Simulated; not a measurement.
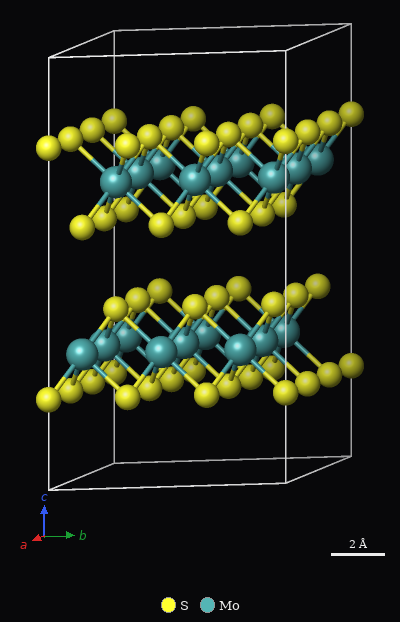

Fig. 1: The input geometry (ball-and-stick view of the 3 × 3 repeat of the cell, with the vacuum cut short, seen slightly off an axis). An atom can appear more than once, as a periodic image. Near neighbours in the periodic cell (some may lie outside the picture): S has 3 Mo at 2.42 Å; Mo has 6 S at 2.42 Å.

## Run report: MoS$_{2}$, geometry relaxation (part 1 of 2)

- system: MoS$_{2}$ (slab, 6 atoms in the cell)
- method: DFT PBE+D3(BJ), scalar-relativistic, plane waves, PAW, no spin polarisation

The structure derives from an entry of the Crystallography Open Database. The input holds or restrains some coordinates. Forces given for the steps count only the free coordinates. It belongs to a series of runs on one base structure; here: bilayer, upper layer shifted by (0.667, 0.333).

**The input**
```yaml
crystal:
  lattice:
    - [3.1356825285, 0.0, 0.0]
    - [-1.5678412643, 2.7155807279, 0.0]
    - [0.0, 0.0, 45.4667540098]
  atoms:
    - { symbol: S, position: [0.0, 0.0, 0.3929616022] }
    - { symbol: Mo, position: [0.6666666667, 0.3333333333, 0.4283356747] }
    - { symbol: S, position: [0.3333333333, 0.6666666667, 0.4637097471] }
    - { symbol: S, position: [0.6666666667, 0.3333333333, 0.5362902529] }
    - { symbol: Mo, position: [0.3333333333, 0.6666666667, 0.5716643253] }
    - { symbol: S, position: [0.0, 0.0, 0.6070383978] }
  periodic: [true, true, false]
basis:
  ecutwfc: 420
kpoints:
  mp_grid: { grid: [18, 18, 1] }
  band_path:
    path:
      - [0, 0, 0]
      - [0.5, 0, 0]
      - [0.3333333333333, 0.3333333333333, 0]
      - [0, 0, 0]
    npoints: 8
hamiltonian:
  xc: pbe
  dispersion: d3bj
scf:
  occupations: { method: gaussian, width: 0.1 }
output:
  forces: true
  stress: true
  eigenvalues: true
  write_density: true
  write_potential: true
  elf: true
  volumetric_format: npy
relax:
  adjacent_minimum: "off"
  f_tol: 0.01
  max_steps: 50
  constraints: [{ sites: [0, 3], fix: xy }]
```

Command:
```bash
dft run input.yaml --threads 2 --pin off --max-ram 5120MiB --backend cpu --events-out ev --progress --plain --runs-dir out
```

**Output**
```
Warning: crystal.symmetry: narrowed to the stabiliser of the relax constraints — unitary ops 12 → 6; lowered at sites 0, 2, 3, 5 (the operations that carried what is held of a site onto what its image site leaves free; the constrained walk keeps no symmetry that its constraints do not admit)
Warning: output.stress: scf.convergence.dr2_threshold = 1e-7 eV (the SCF's general default) is looser than the 6e-10 eV advised for a printed stress (1e-10 eV for each atom of the cell: 6). What an SCF threshold leaves in a stress goes as its square root, and in the free energy as the threshold itself, and one threshold admits the most on a small cell: of the crystals measured, under no hybrid functional and no lock of the moments, on runs that ended without the residual-converged pass, on stresses that held no estimate of that error, the worst erred by over 100 MPa in a component at 1e-7 eV an atom and by under 5 at 1e-10. Every solve of this run answers to scf.convergence.dr2_threshold, and the tensor of one is reported: a single SCF on the reported geometry and on this run's grids (its basis.xc_grid and basis.ecutrho_ratio typed), with scf.convergence.dr2_threshold at 6e-10 eV or tighter, prints it and tightens no other solve. Else set scf.convergence.dr2_threshold to 6e-10 eV or tighter. The threshold is an SCF's pass mark: one that does not reach it within its budget of iterations ends unconverged, or closes short of it on a stop that the run arms, and scf.convergence.dr2_threshold's page says what that costs each kind of run
Engine: dft, aarch64-unknown-linux-gnu
Pseudopotentials: kind: paw
Pseudopotential: S, paw, valence charge 6, recommended cutoff 420 eV (normal), S.paw
Pseudopotential: Mo, paw, valence charge 14, recommended cutoff 420 eV (normal), Mo.paw
Functional definition: PBE
  parameter kappa = 0.804
  parameter beta = 0.06672455060314922
  exchange = pbe_x(kappa = kappa, mu = beta*pi^2/3)
  correlation = pbe_c(beta = beta)
Crystal: 6 atoms, lattice volume = 387.158 Å³
Basis set: ecut = 420 eV, 7531 PW (Γ), exchange–correlation on 48×48×640 points (8 copies of the dense FFT grid, shifted against one another)
Bands: 32, of which v1, the nominal top of the filled ones, is band 26 counted from 1 (25 counted from 0)
Symmetry: 6 space group operations
k-points: 37 of 324 (time reversal used)
Non-local potential: S, projectors of the file, l = 0: 2, l = 1: 2, l = 2: 2
Non-local potential: Mo, projectors of the file, l = 0: 3, l = 1: 2, l = 2: 2, l = 3: 1
PAW form: soft (Blöchl's): semilocal exchange-correlation on the pseudo side does not see the compensation charge
PAW one-centre angular grid: S, 110 points (default); XC on 64 Gauss nodes
PAW one-centre angular grid: Mo, 590 points (default); XC on 64 Gauss nodes
Initial density: superposition of atomic densities (neutral atoms: chi_scale 0, normalization atom), corrected by the library's trained network
Initial wavefunctions: pseudopotential atomic-orbital guess
Functional: x = pbe(κ = 0.804, μ = 0.2195149727645171), c = pbe(β = 0.06672455060314922)
SCF iter   1: F=—  HF=-13526.127075 eV  |F-HF|=—  |Δ(HF+E_count)|=         —  Δρ=2.71e-3  dr2=5.91e-2  ethr=1.77e-3  ⟨swp⟩=14.3  Hψ=9018  notcnv=0
preconditioner: auto → LDOS  [metal: Δε(μ)=0.060 eV  Ē_g=7.400 eV  σ=0.100 eV  W_gap=0.31  n_scr=28 (ndim 8)  ℏωp=11.3 eV  f_vac=0.704  D(μ)=2.29/eV (n_scr^D=14)  β→1.0]
SCF iter   2: F=—  HF=-13526.127282 eV  |F-HF|=—  |Δ(HF+E_count)|=   2.07e-4  Δρ=1.11e-3  dr2=1.32e-2  ethr=1.14e-4  ⟨swp⟩=3.6  Hψ=3210  notcnv=0  defer=11
SCF iter   3: F=—  HF=-13526.125314 eV  |F-HF|=—  |Δ(HF+E_count)|=   1.97e-3  Δρ=2.31e-4  dr2=7.79e-4  ethr=2.55e-5  ⟨swp⟩=3.4  Hψ=2560  notcnv=0  defer=11
SCF iter   4: F=—  HF=-13526.125114 eV  |F-HF|=—  |Δ(HF+E_count)|=   2.00e-4  Δρ=6.96e-5  dr2=1.85e-5  ethr=1.50e-6  ⟨swp⟩=3.5  Hψ=2695  notcnv=0  defer=11
iter 5 did not close the SCF: its close was put off for the readings that it lacked (scf_convergence_deferred on its scf_iter line)
SCF iter   5: F=-13526.125118 eV  HF=-13526.125117 eV  |F-HF|=3.97e-7  |Δ(HF+E_count)|=   3.01e-6  Δρ=1.64e-5  dr2=1.40e-6  ethr=3.56e-8  ⟨swp⟩=3.6  Hψ=2886  notcnv=0  defer=11
SCF iter   6: F=-13526.125119 eV  HF=-13526.125118 eV  |F-HF|=2.39e-7  |Δ(HF+E_count)|=   1.02e-6  Δρ=5.45e-6  dr2=9.17e-8  ethr=2.70e-9  ⟨swp⟩=21.6  Hψ=16522  notcnv=0
SCF 1 converged in 6 iterations: F = -13526.125119 eV  dr2 = 9.17e-8
  greatest PAW one-centre occupation: 0.998 electrons in one spin orbital (limit 2), on the Mo atom at site 4 (counted from 0), in its partial waves of l = 0
relax step   1: F+E_penalty+E_count = -13526.12511854 eV  Δ(F+E_penalty+E_count) = +0.000e0 eV  max|allowed force component| = 8.749e-2 eV/Å  Δτ_max = 0.0000 Å  (6 SCF iters, dr2 threshold 2.50e-6 eV, accepted)
Initial density: handed on by an earlier stage of this run
Initial wavefunctions: those handed on with the density
iter 1 solved again at ethr=1.05e-3 eV; its pass at ethr=3.10e-3 eV (dr2=5.45e-1 eV) is discarded
SCF iter   1: F=—  HF=-13526.298652 eV  |F-HF|=—  |Δ(HF+E_count)|=         —  Δρ=1.25e-2  dr2=5.45e-1  ethr=1.05e-3  ⟨swp⟩=1.2  Hψ=7339  notcnv=0  defer=32
preconditioner: auto → LDOS  [metal: Δε(μ)=0.073 eV  Ē_g=7.423 eV  σ=0.100 eV  W_gap=0.38  n_scr=28 (ndim 8)  ℏωp=11.3 eV  f_vac=0.715  D(μ)=1.66/eV (n_scr^D=12)  β→1.0]
SCF iter   2: F=—  HF=-13526.248746 eV  |F-HF|=—  |Δ(HF+E_count)|=   4.99e-2  Δρ=5.64e-3  dr2=2.02e-1  ethr=1.05e-3  ⟨swp⟩=3.9  Hψ=2984  notcnv=0  defer=32
SCF iter   3: F=—  HF=-13526.185567 eV  |F-HF|=—  |Δ(HF+E_count)|=   6.32e-2  Δρ=1.80e-3  dr2=2.87e-2  ethr=3.89e-4  ⟨swp⟩=3.2  Hψ=2693  notcnv=0  defer=32
SCF iter   4: F=—  HF=-13526.177421 eV  |F-HF|=—  |Δ(HF+E_count)|=   8.15e-3  Δρ=3.11e-4  dr2=5.74e-4  ethr=5.51e-5  ⟨swp⟩=4.2  Hψ=3005  notcnv=0  defer=32
SCF iter   5: F=—  HF=-13526.177431 eV  |F-HF|=—  |Δ(HF+E_count)|=   1.03e-5  Δρ=9.20e-5  dr2=4.22e-5  ethr=1.10e-6  ⟨swp⟩=3.2  Hψ=2578  notcnv=0  defer=32
SCF iter   6: F=—  HF=-13526.177447 eV  |F-HF|=—  |Δ(HF+E_count)|=   1.58e-5  Δρ=2.12e-5  dr2=8.58e-7  ethr=8.12e-8  ⟨swp⟩=3.6  Hψ=2661  notcnv=0  defer=38
iter 7 did not close the SCF: its close was put off until two iterations running show no level that it waits for move by more than its bar (scf_convergence_deferred on its scf_iter line)
SCF iter   7: F=-13526.177448 eV  HF=-13526.177448 eV  |F-HF|=4.35e-8  |Δ(HF+E_count)|=   1.18e-6  Δρ=5.82e-6  dr2=9.46e-8  ethr=9.20e-10  ⟨swp⟩=25.3  Hψ=15670  notcnv=0
iter 8 did not close the SCF: its close was put off until two iterations running show no level that it waits for move by more than its bar (scf_convergence_deferred on its scf_iter line)
SCF iter   8: F=-13526.177448 eV  HF=-13526.177448 eV  |F-HF|=6.95e-10  |Δ(HF+E_count)|=   7.83e-8  Δρ=1.68e-6  dr2=1.59e-8  ethr=1.82e-10  ⟨swp⟩=11.5  Hψ=11105  notcnv=0
SCF iter   9: F=-13526.177448 eV  HF=-13526.177448 eV  |F-HF|=6.91e-10  |Δ(HF+E_count)|=   7.73e-9  Δρ=4.99e-7  dr2=1.90e-9  ethr=3.06e-11  ⟨swp⟩=10.8  Hψ=10769  notcnv=0
SCF 2 converged in 9 iterations: F = -13526.177448 eV  dr2 = 1.90e-9
  greatest PAW one-centre occupation: 0.998 electrons in one spin orbital (limit 2), on the Mo atom at site 1 (counted from 0), in its partial waves of l = 0
relax step   2: F+E_penalty+E_count = -13526.17744849 eV  Δ(F+E_penalty+E_count) = -5.233e-2 eV  max|allowed force component| = 6.970e-2 eV/Å  Δτ_max = 0.1929 Å  (9 SCF iters, dr2 threshold 4.78e-7 eV, accepted)
iter 1 solved again at ethr=9.68e-4 eV; its pass at ethr=3.10e-3 eV (dr2=5.04e-1 eV) is discarded
SCF iter   1: F=—  HF=-13526.290099 eV  |F-HF|=—  |Δ(HF+E_count)|=         —  Δρ=1.23e-2  dr2=5.05e-1  ethr=9.68e-4  ⟨swp⟩=1.2  Hψ=7306  notcnv=0  defer=35
preconditioner: auto → LDOS  [insulator: Δε(μ)=0.117 eV  Ē_g=7.467 eV  σ=0.100 eV  W_gap=0.59  n_scr=28 (ndim 8)  ℏωp=11.3 eV  f_vac=0.723  D(μ)=1.45/eV (n_scr^D=10)  ε∞_Penn≈3.3  β→1.0]
SCF iter   2: F=—  HF=-13526.241282 eV  |F-HF|=—  |Δ(HF+E_count)|=   4.88e-2  Δρ=5.57e-3  dr2=1.80e-1  ethr=9.68e-4  ⟨swp⟩=4.1  Hψ=3008  notcnv=0  defer=35
SCF iter   3: F=—  HF=-13526.181150 eV  |F-HF|=—  |Δ(HF+E_count)|=   6.01e-2  Δρ=1.76e-3  dr2=3.19e-2  ethr=3.46e-4  ⟨swp⟩=3.2  Hψ=2740  notcnv=0  defer=35
SCF iter   4: F=—  HF=-13526.173030 eV  |F-HF|=—  |Δ(HF+E_count)|=   8.12e-3  Δρ=3.40e-4  dr2=4.12e-4  ethr=6.13e-5  ⟨swp⟩=3.8  Hψ=2808  notcnv=0  defer=36
SCF iter   5: F=—  HF=-13526.173116 eV  |F-HF|=—  |Δ(HF+E_count)|=   8.50e-5  Δρ=1.05e-4  dr2=6.19e-5  ethr=7.92e-7  ⟨swp⟩=3.3  Hψ=2744  notcnv=0  defer=37
SCF iter   6: F=—  HF=-13526.173054 eV  |F-HF|=—  |Δ(HF+E_count)|=   6.15e-5  Δρ=3.57e-5  dr2=5.99e-6  ethr=1.19e-7  ⟨swp⟩=3.4  Hψ=2364  notcnv=0  defer=42
SCF iter   7: F=—  HF=-13526.173054 eV  |F-HF|=—  |Δ(HF+E_count)|=   3.66e-7  Δρ=8.99e-6  dr2=3.15e-7  ethr=5.84e-10  ⟨swp⟩=23.7  Hψ=16569  notcnv=0
iter 8 did not close the SCF: its close was put off until two iterations running show no level that it waits for move by more than its bar (scf_convergence_deferred on its scf_iter line)
SCF iter   8: F=-13526.173055 eV  HF=-13526.173054 eV  |F-HF|=2.07e-8  |Δ(HF+E_count)|=   1.40e-7  Δρ=2.47e-6  dr2=3.23e-8  ethr=5.84e-10  ⟨swp⟩=14.4  Hψ=11448  notcnv=0
SCF iter   9: F=-13526.173055 eV  HF=-13526.173055 eV  |F-HF|=3.24e-9  |Δ(HF+E_count)|=   3.29e-8  Δρ=5.45e-7  dr2=1.03e-9  ethr=6.21e-11  ⟨swp⟩=11.1  Hψ=10737  notcnv=0
SCF 3 converged in 9 iterations: F = -13526.173055 eV  dr2 = 1.03e-9
relax step   3: F+E_penalty+E_count = -13526.17305453 eV  Δ(F+E_penalty+E_count) = +4.394e-3 eV  max|allowed force component| = 1.416e-1 eV/Å  Δτ_max = 0.1929 Å  (9 SCF iters, dr2 threshold 3.04e-7 eV, rejected (line search))
iter 1 solved again at ethr=3.25e-4 eV; its pass at ethr=3.10e-3 eV (dr2=1.69e-1 eV) is discarded
SCF iter   1: F=—  HF=-13526.222759 eV  |F-HF|=—  |Δ(HF+E_count)|=         —  Δρ=7.11e-3  dr2=1.67e-1  ethr=3.25e-4  ⟨swp⟩=2.7  Hψ=6080  notcnv=0  defer=37
preconditioner: auto → LDOS  [metal: Δε(μ)=0.059 eV  Ē_g=7.460 eV  σ=0.100 eV  W_gap=0.32  n_scr=28 (ndim 8)  ℏωp=11.3 eV  f_vac=0.716  D(μ)=1.69/eV (n_scr^D=12)  β→1.0]
SCF iter   2: F=—  HF=-13526.210494 eV  |F-HF|=—  |Δ(HF+E_count)|=   1.23e-2  Δρ=3.38e-3  dr2=7.87e-2  ethr=3.21e-4  ⟨swp⟩=2.7  Hψ=2346  notcnv=0  defer=37
SCF iter   3: F=—  HF=-13526.187404 eV  |F-HF|=—  |Δ(HF+E_count)|=   2.31e-2  Δρ=1.04e-3  dr2=9.82e-3  ethr=1.51e-4  ⟨swp⟩=3.1  Hψ=2908  notcnv=0  defer=37
SCF iter   4: F=—  HF=-13526.184966 eV  |F-HF|=—  |Δ(HF+E_count)|=   2.44e-3  Δρ=2.21e-4  dr2=3.62e-4  ethr=1.89e-5  ⟨swp⟩=3.6  Hψ=2786  notcnv=0  defer=37
SCF iter   5: F=—  HF=-13526.184944 eV  |F-HF|=—  |Δ(HF+E_count)|=   2.20e-5  Δρ=6.22e-5  dr2=2.59e-5  ethr=6.97e-7  ⟨swp⟩=3.0  Hψ=2491  notcnv=0  defer=37
SCF iter   6: F=—  HF=-13526.184879 eV  |F-HF|=—  |Δ(HF+E_count)|=   6.49e-5  Δρ=1.68e-5  dr2=1.11e-6  ethr=4.99e-8  ⟨swp⟩=3.6  Hψ=2627  notcnv=0  defer=37
SCF iter   7: F=—  HF=-13526.184880 eV  |F-HF|=—  |Δ(HF+E_count)|=   5.86e-7  Δρ=5.06e-6  dr2=1.69e-7  ethr=2.14e-9  ⟨swp⟩=3.3  Hψ=2608  notcnv=0  defer=37
SCF iter   8: F=-13526.184880 eV  HF=-13526.184880 eV  |F-HF|=1.10e-8  |Δ(HF+E_count)|=   1.22e-7  Δρ=1.50e-6  dr2=9.21e-9  ethr=1.92e-10  ⟨swp⟩=23.2  Hψ=14278  notcnv=0
SCF 4 converged in 8 iterations: F = -13526.184880 eV  dr2 = 9.21e-9
relax step   4: F+E_penalty+E_count = -13526.18487970 eV  Δ(F+E_penalty+E_count) = -7.431e-3 eV  max|allowed force component| = 1.606e-1 eV/Å  Δτ_max = 0.0964 Å  (8 SCF iters, accepted)
SCF iter   1: F=—  HF=-13526.190585 eV  |F-HF|=—  |Δ(HF+E_count)|=         —  Δρ=1.69e-3  dr2=9.83e-3  ethr=1.94e-4  ⟨swp⟩=3.1  Hψ=2870  notcnv=0  defer=37
preconditioner: auto → LDOS  [metal: Δε(μ)=0.078 eV  Ē_g=7.423 eV  σ=0.100 eV  W_gap=0.42  n_scr=28 (ndim 8)  ℏωp=11.3 eV  f_vac=0.717  D(μ)=1.41/eV (n_scr^D=10)  β→1.0]
SCF iter   2: F=—  HF=-13526.189210 eV  |F-HF|=—  |Δ(HF+E_count)|=   1.37e-3  Δρ=7.86e-4  dr2=4.11e-3  ethr=1.89e-5  ⟨swp⟩=3.9  Hψ=3346  notcnv=0  defer=37
SCF iter   3: F=—  HF=-13526.188044 eV  |F-HF|=—  |Δ(HF+E_count)|=   1.17e-3  Δρ=2.62e-4  dr2=8.06e-4  ethr=7.91e-6  ⟨swp⟩=2.6  Hψ=2284  notcnv=0  defer=37
SCF iter   4: F=—  HF=-13526.187888 eV  |F-HF|=—  |Δ(HF+E_count)|=   1.56e-4  Δρ=5.20e-5  dr2=1.31e-5  ethr=1.55e-6  ⟨swp⟩=3.6  Hψ=2732  notcnv=0  defer=37
SCF iter   5: F=-13526.187884 eV  HF=-13526.187887 eV  |F-HF|=2.35e-6  |Δ(HF+E_count)|=   1.20e-6  Δρ=1.97e-5  dr2=2.98e-6  ethr=2.53e-8  ⟨swp⟩=26.4  Hψ=17662  notcnv=0
SCF 5 converged in 5 iterations: F = -13526.187884 eV  dr2 = 2.98e-6
  Residual-converged pass: ⟨swp⟩=1.1  Hψ=1335  notcnv=0  max |occ|·‖R‖ = 7.0e-9 eV (tolerance 1.0e-8 eV)  dr2=2.98e-6  dr2_onsite=4.21e-8  max |Δocc| = 3.2e-10
relax step   5: F+E_penalty+E_count = -13526.18788442 eV  Δ(F+E_penalty+E_count) = -3.005e-3 eV  max|allowed force component| = 3.794e-2 eV/Å  Δτ_max = 0.0355 Å  (5 SCF iters, dr2 threshold 1.64e-5 eV, accepted)
SCF iter   1: F=—  HF=-13526.188566 eV  |F-HF|=—  |Δ(HF+E_count)|=         —  Δρ=5.86e-4  dr2=1.14e-3  ethr=2.22e-5  ⟨swp⟩=2.8  Hψ=2792  notcnv=0  defer=38
preconditioner: auto → LDOS  [metal: Δε(μ)=0.063 eV  Ē_g=7.423 eV  σ=0.100 eV  W_gap=0.34  n_scr=28 (ndim 8)  ℏωp=11.3 eV  f_vac=0.717  D(μ)=1.45/eV (n_scr^D=10)  β→1.0]
SCF iter   2: F=—  HF=-13526.188427 eV  |F-HF|=—  |Δ(HF+E_count)|=   1.39e-4  Δρ=2.70e-4  dr2=4.48e-4  ethr=2.20e-6  ⟨swp⟩=3.9  Hψ=3221  notcnv=0  defer=37
SCF iter   3: F=—  HF=-13526.188278 eV  |F-HF|=—  |Δ(HF+E_count)|=   1.49e-4  Δρ=8.36e-5  dr2=6.94e-5  ethr=8.62e-7  ⟨swp⟩=2.7  Hψ=2325  notcnv=0  defer=37
SCF iter   4: F=—  HF=-13526.188141 eV  |F-HF|=—  |Δ(HF+E_count)|=   1.37e-4  Δρ=1.53e-5  dr2=1.13e-6  ethr=1.34e-7  ⟨swp⟩=3.9  Hψ=2956  notcnv=0  defer=37
SCF iter   5: F=—  HF=-13526.188142 eV  |F-HF|=—  |Δ(HF+E_count)|=   1.81e-7  Δρ=4.72e-6  dr2=1.86e-7  ethr=2.17e-9  ⟨swp⟩=3.1  Hψ=2632  notcnv=0  defer=37
SCF iter   6: F=-13526.188142 eV  HF=-13526.188142 eV  |F-HF|=8.72e-9  |Δ(HF+E_count)|=   7.55e-9  Δρ=1.45e-6  dr2=5.78e-9  ethr=1.92e-10  ⟨swp⟩=21.5  Hψ=14007  notcnv=0
SCF 6 converged in 6 iterations: F = -13526.188142 eV  dr2 = 5.78e-9
relax step   6: F+E_penalty+E_count = -13526.18814169 eV  Δ(F+E_penalty+E_count) = -2.573e-4 eV  max|allowed force component| = 2.557e-3 eV/Å  Δτ_max = 0.0106 Å  (6 SCF iters, accepted)
```

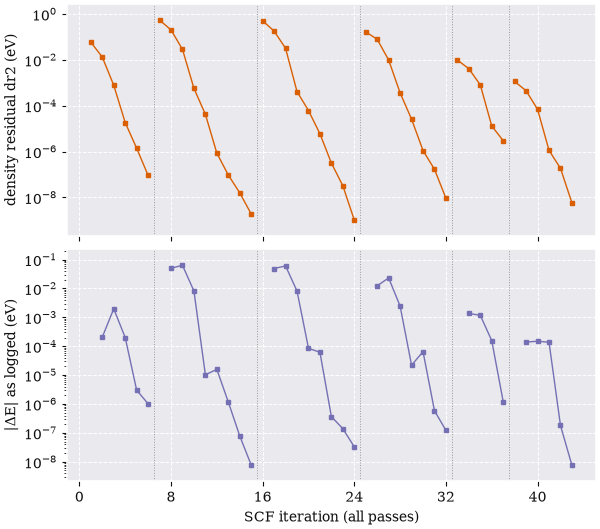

Fig. 2: Convergence of the self-consistent field: density residual dr2 and size of the energy change against the SCF iteration. The dotted lines part the SCF passes of the relaxation: geometry steps, rejected trials and re-solves on a re-selected basis. The 6 passes take 5 to 9 iterations each, 43 in all.

Timing: the PBE+D3(BJ) relaxation behind this (6 atoms in its input) took 3.7 min (wall time) on 2 threads of Arm Neoverse V1, with a peak memory of 0.78 GiB. The host was shared with other jobs. The program was a development build.
